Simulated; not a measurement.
# The antisite Se_Cd in CdSe (P6_3mc) at charge −2, part 2 of 2

One charge state (−2) of a antisite in CdSe (P6_3mc), run in a cell of 72 host atoms with 1 Cd taken out and 1 Se put in.

Plane-wave PAW DFT, r2SCAN and PBEsol; relaxation and single points of a defect supercell at fixed charge in a uniform background.

So far. Step 2 (Relaxing the atoms, r2SCAN): Among the bonds that opened: Se12–Se37 2.66 to 3.75 Å; Se36–Se37 2.66 to 3.67 Å. Step 3 (Single point on the relaxed structure): Under r2SCAN at a 2×2×2 shifted mesh the largest force component on this structure is 0.06 eV/Å.

## Step 3: Single point on the relaxed structure (continued)

Level of this step: plane-wave PAW DFT, r2SCAN; single point of a charged defect supercell on the structure relaxed with r2SCAN; PAW set soft_1.

States next to the filling edge at the first k-point, on the run's own zero (eigenstates.tsv). The participation number counts the atoms that a state is spread over, of 72; bands count from 0.

| spin | band | energy (eV) | occupation | participation | largest share on | share |
| --- | --- | --- | --- | --- | --- | --- |
| both | 641 | 6.228 | 2.00 | 42.8 | Se36 | 0.04 |
| both | 642 | 6.269 | 2.00 | 41.7 | Se12 | 0.06 |
| both | 643 | 6.425 | 2.00 | 9.6 | Se39 | 0.29 |
| both | 644 | 6.518 | 2.00 | 13.9 | Se36 | 0.20 |
| both | 645 | 7.187 | 2.00 | 5.2 | Se37 | 0.35 |
| both | 646 | 7.212 | 2.00 | 5.3 | Se37 | 0.35 |
| both | 647 | 8.915 | 0.00 | 69.5 | Cd49 | 0.02 |
| both | 648 | 9.333 | 0.00 | 26.6 | Se37 | 0.12 |
| both | 649 | 9.449 | 0.00 | 63.6 | Cd25 | 0.03 |
| both | 650 | 9.657 | 0.00 | 53.9 | Se37 | 0.05 |
| both | 651 | 9.835 | 0.00 | 36.0 | Se37 | 0.10 |

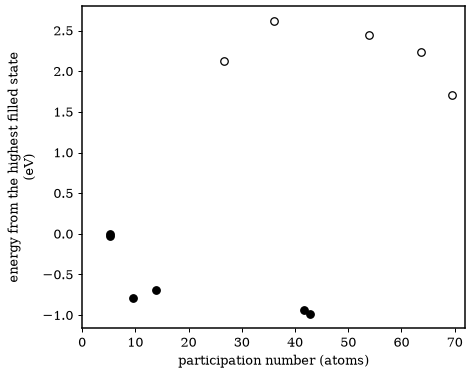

States next to the filling edge at the first k-point: energy against spread. Filled marks are occupied, open marks empty.

Under r2SCAN at the first k-point of a 2×2×2 shifted mesh, the highest filled state is spread over 5 of 72 atoms, and the lowest empty one, 1.70 eV above it, is spread over 70 of 72 atoms.

## Step 4: Levels and charges at this geometry, PBEsol

PBEsol on the same structure is run to see how far the result rests on the functional, though not on the errors that semilocal functionals share; the sampling changes too, to one point at (¼, ¼, ¼), so differences hold both changes. This run also reports how far each state near the gap is spread.

The sampling is now one point at (¼, ¼, ¼).

Contents of qm2.pbesol/input.yaml:

```yaml
crystal:
  checkpoint: "../qm2.relax.run"
  host: checkpoint
total_charge: -2
basis:
  ecutwfc: 420
  xc_grid: 2
hamiltonian:
  xc: pbesol
  pseudopotentials: { kind: paw, paw: { folder: soft_1 }, xc_functional: pbe }
kpoints:
  mp_grid: { grid: [1, 1, 1], shift: [0.25, 0.25, 0.25] }
scf:
  occupations: { method: fermi_dirac, width: 0.01 }
  max_iter: 100
output:
  forces: true
  eigenvalues: true
  charged_corrections:
    epsilon: [8.02, 8.02, 8.09]
    static_epsilon: [11.43, 11.43, 12.09]
    defect_position: [0.444444, 0.555556, 0.500029]
  eigenstates: { localisation: true }
  populations: true
  band_densities: [{ bands: [v1, v1] }, { bands: [c1, c1] }]
  write_density: true
  write_potential: true
  volumetric_format: npy
  elf: true
checkpoint:
  write: "../qm2.pbesol.run"
  compress: false
  write_wavefunctions: false
  write_every: 100000
```

Run with:

```bash
$ dft run input.yaml --threads 32 --pin off --max-ram 56524MiB --backend cuda --events-out ev --progress --plain --runs-dir out --max-vram 78GiB
```

What it wrote:

```text
[...]
Crystal: 72 atoms, lattice volume = 2079.577 Å³
Basis set: ecut = 420 eV, 40691 PW (Γ), exchange–correlation on 180×180×192 points (8 copies of the dense FFT grid, shifted against one another)
Bands: 777, of which v1, the nominal top of the filled ones, is band 647 counted from 1 (646 counted from 0)
[...]
k-points: 1
[...]
SCF iter   2: F=—  HF=-487166.930197 eV  |F-HF|=—  |Δ(HF+E_count)|=    1.92e1  Δρ=1.98e-2  dr2=6.16e0  ethr=3.10e-3  ⟨swp⟩=3.0  Hψ=1417  notcnv=0  defer=122
[...]
SCF iter  11: F=—  HF=-487164.296324 eV  |F-HF|=—  |Δ(HF+E_count)|=   1.09e-6  Δρ=2.27e-6  dr2=1.60e-7  ethr=7.49e-11  ⟨swp⟩=2.0  Hψ=1298  notcnv=0  defer=126
SCF iter  12: F=-487164.296324 eV  HF=-487164.296324 eV  |F-HF|=1.09e-8  |Δ(HF+E_count)|=   1.03e-7  Δρ=8.68e-7  dr2=2.53e-8  ethr=7.73e-12  ⟨swp⟩=16.0  Hψ=7604  notcnv=0
SCF 1 converged in 12 iterations: F = -487164.296324 eV  dr2 = 2.53e-8
[...]
SCF converged after 12 iterations
Free energy (F): -487164.296324 eV
[...]
--- Löwdin populations: 72 sites ---
[...]
spilling = 0.005618 (of n_electrons = 1294.000000)
--- Band densities, each state counted as filled ---
[...]
```

Run time: 4.4 s. Hardware: 1 × NVIDIA GB200 with 32 threads of Arm Neoverse V2, shared host; peak memory 2 GiB; 30 s of CPU time.

Under PBEsol at one point at (¼, ¼, ¼) the largest force component on this structure is 0.16 eV/Å, so it isn't at rest in these settings.

Under PBEsol at one point at (¼, ¼, ¼), the highest filled state is spread over 6 of 72 atoms, and the lowest empty one, 1.28 eV above it, is spread over 70 of 72 atoms.

From the caveats of place-levels on the r2SCAN run of this state at a 2×2×2 shifted mesh, each cut to its opening words:

- charge −2: it parts from the run at its places by a charge that spreads by about 2.4 Å along one vector (2 Å or more is wide), by its potential at epsilon [8.02, 8.02, [...]
- charge −2: its displacements don't fall off away from the defect: farther atoms stand 0.058 Å off the host's places

## Step 5: Outcome

| Item | Value |
| --- | --- |
| charge | −2 |
| total moment | none, the run has no spin polarisation |
| energy gained in the first finished relaxation of this state as set up | 3.89 eV, from the randomly displaced start |
| largest displacement from the ideal sites (r2SCAN) | 1.84 Å |
| neighbours of Se37 (r2SCAN) | Se 2.48, Cd 2.70, Cd 2.86, Se 3.06, Cd 3.36, Se 3.67 Å |
| move of Se37 off its site | 1.84 Å |
| highest filled state at the first k-point (r2SCAN, 2×2×2 shifted mesh) | spread over 5 of 72 atoms |
| lowest empty state at the first k-point (r2SCAN, 2×2×2 shifted mesh) | 1.70 eV above it, spread over 70 of 72 atoms |
| highest filled state at the first k-point (PBEsol, one point at (¼, ¼, ¼)) | spread over 6 of 72 atoms |
| lowest empty state at the first k-point (PBEsol, one point at (¼, ¼, ¼)) | 1.28 eV above it, spread over 70 of 72 atoms |

**Reading.** At charge −2 the cell relaxes by 3.89 eV from its start (a figure that depends in part on that start) in its first finished relaxation; after the last one (r2SCAN) atoms stand up to 1.84 Å from the ideal sites; at the first k-point (r2SCAN, 2×2×2 shifted mesh) the highest filled state is spread over 5 of 72 atoms and the lowest empty one lies 1.70 eV above it. place-levels (r2SCAN) holds charge −2 at 0 μB, and puts (−1/−2) at 1.34 eV (no change of the lowest state) above the valence top, with a gap of 1.10 eV. The energy fell by 3.890 eV from the randomly displaced start; against the sites as typed, Se37 ends farthest off, by 1.84 Å, once the mean shift is taken out. Se37 ends 1.85 Å from where it was put, so the defect's name tells the start alone. Against a neutral run at the same places, place-levels reads the difference in charge as wide (2.35 Å where it is widest against the cell, wide from 1.95 Å); the carrier so read can be that of either run. Under PBEsol at one point at (¼, ¼, ¼), the place-levels run that reads this state adds a band-filling term of -0.68 eV, which it does where it finds carriers beyond a band edge of the host. What this leaves open (r2SCAN results): r2SCAN makes the gap too small and tends to spread out bound carriers; spin–orbit coupling, which can matter with heavy atoms, is left out.

[Logs are printed without paths, hosts, clocks, repeated set-up lines and the standing remarks that a program may print on its own settings, such as how far it seeks lower states.]

[Hosts, paths, dates, database ids (printed as entryN), source tags and the programs' standing remarks are cut or masked in the printed files.]

[A defect's name tells the site on which it was built; relaxed atoms can leave that site.]

[For some hosts the program warned that the k-mesh of the response run may be too coarse for force constants and the static dielectric constant; such warnings are not shown here.]
